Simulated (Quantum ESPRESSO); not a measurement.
# Band-structure run, with input and output: KI (part 1 of 2)

- system: KI (P-1, 2 atoms in the cell)
- method: Kohn-Sham DFT of a periodic cell, PBEint, PseudoDojo 0.4.1 SR PBE standard (Quantum ESPRESSO 7.5)

The structure derives from an entry of the Crystallography Open Database.

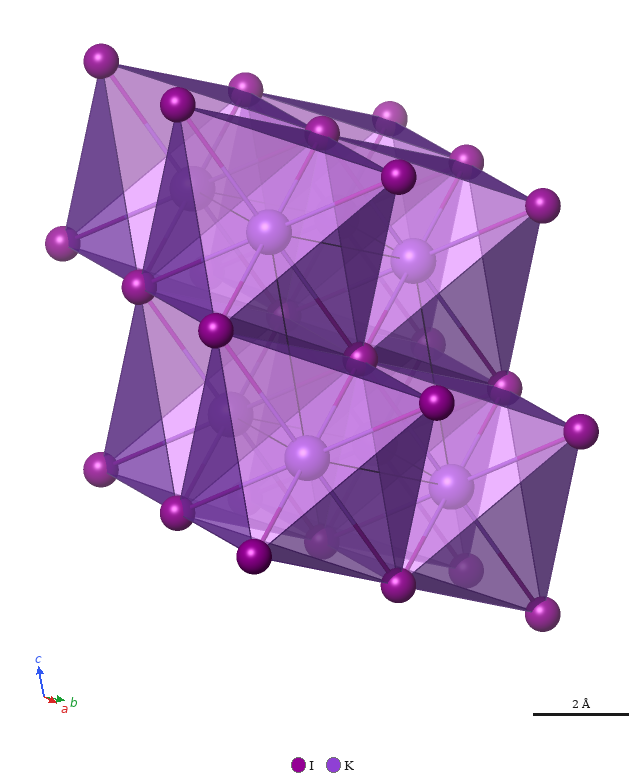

*The structure (polyhedral view of the reduced cell, seen slightly off an axis; polyhedra are completed across the faces of the cell). An atom can appear more than once, as a periodic image.*

### Input
```
&CONTROL
  calculation = 'scf'
  prefix = 'pwscf'
  outdir = './tmp'
  pseudo_dir = './pseudo'
  tprnfor = .true.
  tstress = .true.
  disk_io = 'low'
/
&SYSTEM
  ibrav = 0
  celldm(1) = 8
  nat = 2
  ntyp = 2
  ecutwfc = 96
  ecutrho = 385
  nbnd = 32
  input_dft = 'XC-000I-000I-060L-062L-000I-000I'
  occupations = 'smearing'
  smearing = 'mv'
  degauss = 0.00999582
  noncolin = .true.
  starting_magnetization(1) = 0.0714
  angle1(1) = 90
  angle2(1) = 0
  starting_magnetization(2) = 0
  tot_charge = 1
/
&ELECTRONS
  conv_thr = 4d-10
  electron_maxstep = 120
  mixing_beta = 0.3
/
ATOMIC_SPECIES
I    126.9045 I.upf
K     39.0983 K.upf
CELL_PARAMETERS alat
  0.0002135390521   0.8171256076242   0.8142534601305
  0.8432524885918  -0.0250532803130   0.8395205157114
  0.8293606394181   0.8285008140314  -0.0111614311393
ATOMIC_POSITIONS crystal
I      0.5000000000    0.5000000000    0.5000000000
K      0.0000000000    0.0000000000    0.0000000000
K_POINTS automatic
3 3 3 0 0 0
```

### File bands.in
```
&CONTROL
  calculation = 'bands'
  prefix = 'pwscf'
  outdir = './tmp'
  pseudo_dir = './pseudo'
  disk_io = 'low'
  verbosity = 'high'
/
&SYSTEM
  ibrav = 0
  celldm(1) = 8
  nat = 2
  ntyp = 2
  ecutwfc = 96
  ecutrho = 385
  nbnd = 32
  input_dft = 'XC-000I-000I-060L-062L-000I-000I'
  occupations = 'smearing'
  smearing = 'mv'
  degauss = 0.00999582
  noncolin = .true.
  starting_magnetization(1) = 0.0714
  angle1(1) = 90
  angle2(1) = 0
  starting_magnetization(2) = 0
  tot_charge = 1
/
&ELECTRONS
  conv_thr = 1d-08
  electron_maxstep = 120
  mixing_beta = 0.3
  diago_full_acc = .true.
  startingwfc = 'random'
/
ATOMIC_SPECIES
I    126.9045 I.upf
K     39.0983 K.upf
CELL_PARAMETERS alat
  0.0002135390521   0.8171256076242   0.8142534601305
  0.8432524885918  -0.0250532803130   0.8395205157114
  0.8293606394181   0.8285008140314  -0.0111614311393
ATOMIC_POSITIONS crystal
I      0.5000000000    0.5000000000    0.5000000000
K      0.0000000000    0.0000000000    0.0000000000
K_POINTS crystal
60
 0.0000000000  0.5000000000  0.0000000000 1
 0.0000000000  0.4285714286  0.0000000000 1
 0.0000000000  0.3571428571  0.0000000000 1
 0.0000000000  0.2857142857  0.0000000000 1
 0.0000000000  0.2142857143  0.0000000000 1
 0.0000000000  0.1428571429  0.0000000000 1
 0.0000000000  0.0714285714  0.0000000000 1
 0.0000000000  0.0000000000  0.0000000000 1
 0.0000000000  0.0000000000  0.0714285714 1
 0.0000000000  0.0000000000  0.1428571429 1
 0.0000000000  0.0000000000  0.2142857143 1
 0.0000000000  0.0000000000  0.2857142857 1
 0.0000000000  0.0000000000  0.3571428571 1
 0.0000000000  0.0000000000  0.4285714286 1
 0.0000000000  0.0000000000  0.5000000000 1
 0.0000000000  0.5000000000  0.5000000000 1
 0.0000000000  0.4375000000  0.4375000000 1
 0.0000000000  0.3750000000  0.3750000000 1
 0.0000000000  0.3125000000  0.3125000000 1
 0.0000000000  0.2500000000  0.2500000000 1
 0.0000000000  0.1875000000  0.1875000000 1
 0.0000000000  0.1250000000  0.1250000000 1
 0.0000000000  0.0625000000  0.0625000000 1
 0.0000000000  0.0000000000  0.0000000000 1
 0.0625000000  0.0000000000  0.0000000000 1
 0.1250000000  0.0000000000  0.0000000000 1
 0.1875000000  0.0000000000  0.0000000000 1
 0.2500000000  0.0000000000  0.0000000000 1
 0.3125000000  0.0000000000  0.0000000000 1
 0.3750000000  0.0000000000  0.0000000000 1
 0.4375000000  0.0000000000  0.0000000000 1
 0.5000000000  0.0000000000  0.0000000000 1
 0.5000000000  0.5000000000  0.0000000000 1
 0.4444444444  0.4444444444  0.0000000000 1
 0.3888888889  0.3888888889  0.0000000000 1
 0.3333333333  0.3333333333  0.0000000000 1
 0.2777777778  0.2777777778  0.0000000000 1
 0.2222222222  0.2222222222  0.0000000000 1
 0.1666666667  0.1666666667  0.0000000000 1
 0.1111111111  0.1111111111  0.0000000000 1
 0.0555555556  0.0555555556  0.0000000000 1
 0.0000000000  0.0000000000  0.0000000000 1
 0.0555555556  0.0000000000  0.0555555556 1
 0.1111111111  0.0000000000  0.1111111111 1
 0.1666666667  0.0000000000  0.1666666667 1
 0.2222222222  0.0000000000  0.2222222222 1
 0.2777777778  0.0000000000  0.2777777778 1
 0.3333333333  0.0000000000  0.3333333333 1
 0.3888888889  0.0000000000  0.3888888889 1
 0.4444444444  0.0000000000  0.4444444444 1
 0.5000000000  0.0000000000  0.5000000000 1
 0.5000000000  0.5000000000  0.5000000000 1
 0.4375000000  0.4375000000  0.4375000000 1
 0.3750000000  0.3750000000  0.3750000000 1
 0.3125000000  0.3125000000  0.3125000000 1
 0.2500000000  0.2500000000  0.2500000000 1
 0.1875000000  0.1875000000  0.1875000000 1
 0.1250000000  0.1250000000  0.1250000000 1
 0.0625000000  0.0625000000  0.0625000000 1
 0.0000000000  0.0000000000  0.0000000000 1
```

Launch command:
```bash
OMP_NUM_THREADS=1 pw.x -in pw.in > pw.out
OMP_NUM_THREADS=1 pw.x -in bands.in > bands.out
```

### Output
```
This program is part of the open-source Quantum ESPRESSO suite
     for quantum simulation of materials; please cite
         "P. Giannozzi et al., J. Phys.:Condens. Matter 21 395502 (2009);
         "P. Giannozzi et al., J. Phys.:Condens. Matter 29 465901 (2017);
         "P. Giannozzi et al., J. Chem. Phys. 152 154105 (2020);
          URL
     in publications or presentations arising from this work. More details at

     IMPORTANT: XC functional enforced from input :
     Exchange-correlation= XC-000I-000I-060L-062L-000I-000I
                           (   0   0  60  62   0   0   0)
     Any further DFT definition will be discarded
     Please, verify this is what you really want

     Fixed quantization axis for GGA:     1.000000    0.000000    0.000000
     Message from routine setup:
     using ibrav=0 with symmetry is DISCOURAGED, use correct ibrav instead

     G-vector sticks info
     --------------------
     sticks:   dense  smooth     PW     G-vecs:    dense   smooth      PW
     Sum        2355    2347    653                75925    75617   11061

     Using Slab Decomposition

     bravais-lattice index     =            0
     lattice parameter (alat)  =       8.0000  a.u.
     unit-cell volume          =     595.0789 (a.u.)^3
     number of atoms/cell      =            2
     number of atomic types    =            2
     number of electrons       =        15.00
     number of Kohn-Sham states=           32
     kinetic-energy cutoff     =      96.0000  Ry
     charge density cutoff     =     385.0000  Ry
     scf convergence threshold =      4.0E-10
     mixing beta               =       0.3000
     number of iterations used =            8  plain     mixing
     Exchange-correlation= XC-000I-000I-060L-062L-000I-000I
                           (   0   0  60  62   0   0   0)
     Noncollinear calculation without spin-orbit

     celldm(1)=   8.000000  celldm(2)=   0.000000  celldm(3)=   0.000000
     celldm(4)=   0.000000  celldm(5)=   0.000000  celldm(6)=   0.000000

     crystal axes: (cart. coord. in units of alat)
               a(1) = (   0.000214   0.817126   0.814253 )
               a(2) = (   0.843252  -0.025053   0.839521 )
               a(3) = (   0.829361   0.828501  -0.011161 )

     reciprocal axes: (cart. coord. in units 2 pi/alat)
               b(1) = ( -0.598198  0.607158  0.618976 )
               b(2) = (  0.588275 -0.581032  0.582927 )
               b(3) = (  0.607774  0.590608 -0.592851 )

     PseudoPot. # 1 for I  read from file:
     I.upf
     Pseudo is Norm-conserving + core correction, Zval =  7.0
     Generated using ONCVPSP code by D. R. Hamann
     Using radial grid of 1196 points,  6 beta functions with:
                l(1) =   0
                l(2) =   0
                l(3) =   1
                l(4) =   1
                l(5) =   2
                l(6) =   2

     PseudoPot. # 2 for K  read from file:
     K.upf
     Pseudo is Norm-conserving + core correction, Zval =  9.0
     Generated using ONCVPSP code by D. R. Hamann
     Using radial grid of 2222 points,  6 beta functions with:
                l(1) =   0
                l(2) =   0
                l(3) =   1
                l(4) =   1
                l(5) =   2
                l(6) =   2

     atomic species   valence    mass     pseudopotential
     I                 7.00   126.90450     I ( 1.00)
     K                 9.00    39.09830     K ( 1.00)

      2 Sym. Ops., with inversion, found

   Cartesian axes

     site n.     atom                  positions (alat units)
         1        I      tau(   1) = (   0.8364133   0.8102866   0.8213063  )
         2        K      tau(   2) = (   0.0000000   0.0000000   0.0000000  )

     number of k points=    14  Marzari-Vanderbilt smearing, width (Ry)=  0.0100
                       cart. coord. in units 2pi/alat
        k(    1) = (   0.0000000   0.0000000   0.0000000), wk =   0.0370370
        k(    2) = (   0.2025913   0.1968693  -0.1976169), wk =   0.0740741
        k(    3) = (   0.1960915  -0.1936773   0.1943090), wk =   0.0740741
        k(    4) = (   0.3986828   0.0031920  -0.0033078), wk =   0.0740741
        k(    5) = (  -0.0064998  -0.3905466   0.3919259), wk =   0.0740741
        k(    6) = (  -0.1993994   0.2023859   0.2063255), wk =   0.0740741
        k(    7) = (   0.0031919   0.3992552   0.0087086), wk =   0.0740741
        k(    8) = (  -0.4019907   0.0055166   0.4039423), wk =   0.0740741
        k(    9) = (  -0.0033079   0.0087086   0.4006345), wk =   0.0740741
        k(   10) = (   0.1992834   0.2055779   0.2030176), wk =   0.0740741
        k(   11) = (  -0.2058992  -0.1881607   0.5982514), wk =   0.0740741
        k(   12) = (  -0.3954909   0.3960632   0.0120164), wk =   0.0740741
        k(   13) = (  -0.1928996   0.5929325  -0.1856005), wk =   0.0740741
        k(   14) = (  -0.5980822   0.1991939   0.2096333), wk =   0.0740741

     Dense  grid:    75925 G-vectors     FFT dimensions: (  60,  60,  60)

     Smooth grid:    75617 G-vectors     FFT dimensions: (  60,  60,  60)

     WARNING: libxc functional with ID   60 depends
      on external parameters: check the user_guide of
      QE if you need to modify them or to check their
      default values.

     WARNING: libxc functional with ID   62 depends
      on external parameters: check the user_guide of
      QE if you need to modify them or to check their
      default values.
     Generating pointlists ...
     new r_m :   0.3435 (alat units)  2.7479 (a.u.) for type    1
     new r_m :   0.3435 (alat units)  2.7479 (a.u.) for type    2

     Initial potential from superposition of free atoms

     starting charge      15.9807, renormalised to      15.0000

 ==============================================================================
     atom number    1 relative position :    0.8364   0.8103   0.8213
     charge :     5.448496  (integrated on a sphere of radius 0.343)
     magnetization :          0.377175    0.000000    0.000000
     magnetization/charge:    0.069226    0.000000    0.000000
     polar coord.: r, theta, phi [deg] :     0.377175   90.000000    0.000000

 ==============================================================================

 ==============================================================================
     atom number    2 relative position :    0.0000   0.0000   0.0000
     charge :     7.635854  (integrated on a sphere of radius 0.343)
     magnetization :          0.006752    0.000000    0.000000
     magnetization/charge:    0.000884    0.000000    0.000000
     polar coord.: r, theta, phi [deg] :     0.006752   90.000000    0.000000

 ==============================================================================
     Starting wfcs are   18 randomized atomic wfcs +   14 random wfcs

     Self-consistent Calculation

     iteration #  1     ecut=    96.00 Ry     beta= 0.30
     Davidson diagonalization with overlap
     ethr =  1.00E-02,  avg # of iterations = 10.1

     total energy              =     -86.05932657 Ry
     estimated scf accuracy    <       0.16932260 Ry

     total magnetization       =     1.02     0.00    -0.00 Bohr mag/cell
     absolute magnetization    =     1.02 Bohr mag/cell

     iteration #  2     ecut=    96.00 Ry     beta= 0.30
     Davidson diagonalization with overlap
     ethr =  1.13E-03,  avg # of iterations =  1.8

     total energy              =     -86.03522339 Ry
     estimated scf accuracy    <       0.05104540 Ry

     total magnetization       =     1.03     0.00     0.00 Bohr mag/cell
     absolute magnetization    =     1.03 Bohr mag/cell

     iteration #  3     ecut=    96.00 Ry     beta= 0.30
     Davidson diagonalization with overlap
     ethr =  3.40E-04,  avg # of iterations =  5.6

     total energy              =     -86.04670855 Ry
     estimated scf accuracy    <       0.00259254 Ry

     total magnetization       =     1.00     0.00     0.00 Bohr mag/cell
     absolute magnetization    =     1.01 Bohr mag/cell

     iteration #  4     ecut=    96.00 Ry     beta= 0.30
     Davidson diagonalization with overlap
     ethr =  1.73E-05,  avg # of iterations =  7.7

     total energy              =     -86.04701797 Ry
     estimated scf accuracy    <       0.00066911 Ry

     total magnetization       =     1.00     0.00     0.00 Bohr mag/cell
     absolute magnetization    =     1.00 Bohr mag/cell

     iteration #  5     ecut=    96.00 Ry     beta= 0.30
     Davidson diagonalization with overlap
     c_bands:  1 eigenvalues not converged
     ethr =  4.46E-06,  avg # of iterations =  8.4
```

Time and hardware: the PBEint band structure behind this (2 atoms in its input) took 14 min on one thread of Arm Neoverse V2. The host was shared with other jobs.
